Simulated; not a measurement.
# Magnetic order in a calculation of BaNi₂P₂O₈

BaNi₂P₂O₈ (space group R3̄, No. 148). Collinear spins, PBEsol+U. Red arrows stand for moments up, blue ones for moments down; the arrows' direction in space is only a way to draw them. Other atoms are drawn small. Thin lines mark a cell that repeats in the calculation.

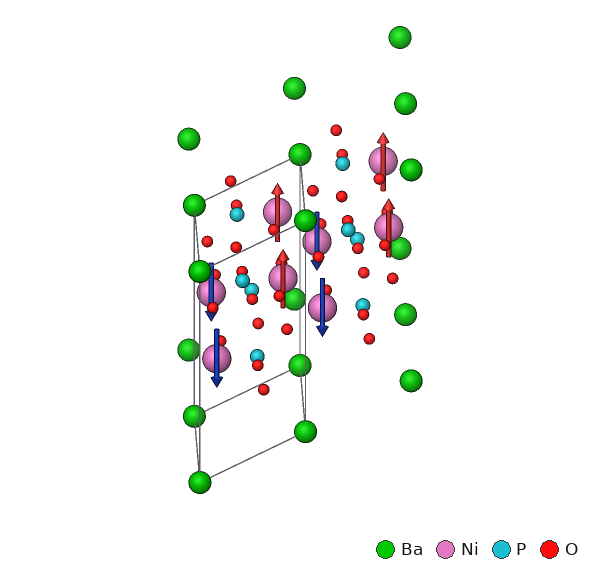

The Ni atoms carry 1.71 μB each, as the program attributes them to the atoms. Counted once each, as many moments point up as down, so the order is antiferromagnetic; the picture shows some atoms more than once. Seen from any one Ni atom, all three Ni at 2.77 Å are antiparallel; all six Ni at 4.80 Å are parallel; all three Ni at 5.54 Å are antiparallel. One run doesn't tell whether another order has a lower energy.

The run (SCF, PBEsol+U, spin-polarised, BaNi2P2O8, 13 atoms, k-mesh 8×8×8, cutoff 420 eV) took 74 s on 8 threads of Arm Neoverse N1, shared host.
